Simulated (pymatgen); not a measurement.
# HgS: X-ray powder diffraction

HgS in the cubic space group Fm3̄m; a = 5.582 Å (computed by DFT). What is shown is a simulation from the crystal structure: X-rays of 0.4592 Å, from 2° to 40°, kinematic theory, B factors of 0.7 to 1.4 Å². Lines under 2 % of the strongest are left out. Each line is drawn as a peak 0.15° wide.

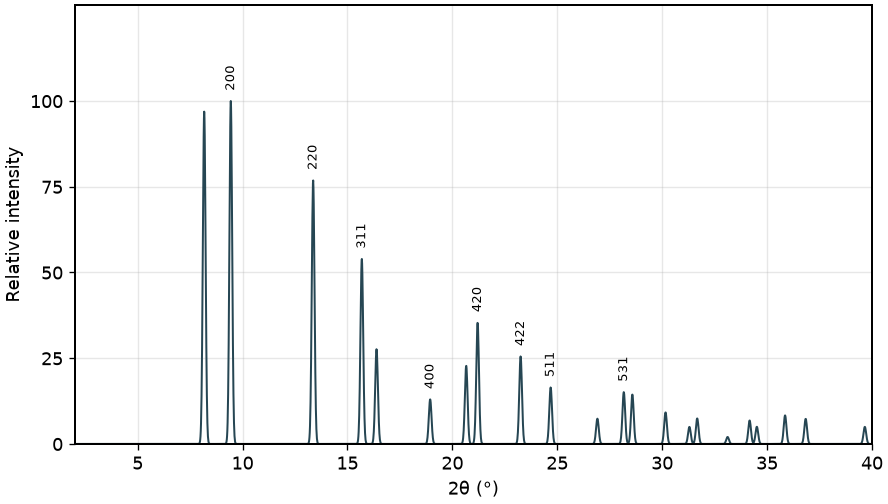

The highest line, (200), stands at 2θ = 9.44° (d = 2.791 Å). The next strongest, (111) at 8.17°, reaches 97 % of it. Towards low angles the pattern ends with (111) at 8.17°, from planes 3.223 Å apart. Mixed indices such as (100) or (110) don't occur, because the cell is face-centred. Eight lines reach a fifth of the strongest: (111), (200), (220), (311), (222), (331), (420) and (422).

The nine strongest lines:

| 2θ (°) | d (Å) | hkl | planes | relative intensity |
| --- | --- | --- | --- | --- |
| 8.17 | 3.223 | 111 | 8 | 97 |
| 9.44 | 2.791 | 200 | 6 | 100 |
| 13.36 | 1.973 | 220 | 12 | 77 |
| 15.68 | 1.683 | 311 | 24 | 54 |
| 16.39 | 1.611 | 222 | 8 | 28 |
| 20.66 | 1.280 | 331 | 24 | 23 |
| 21.20 | 1.248 | 420 | 24 | 35 |
| 23.25 | 1.139 | 422 | 24 | 26 |
| 24.68 | 1.074 | 511 | 32 | 16 |

Measured cost: 2 s on 1 thread of Arm Neoverse V1, shared host (pymatgen, X-ray powder pattern, HgS).
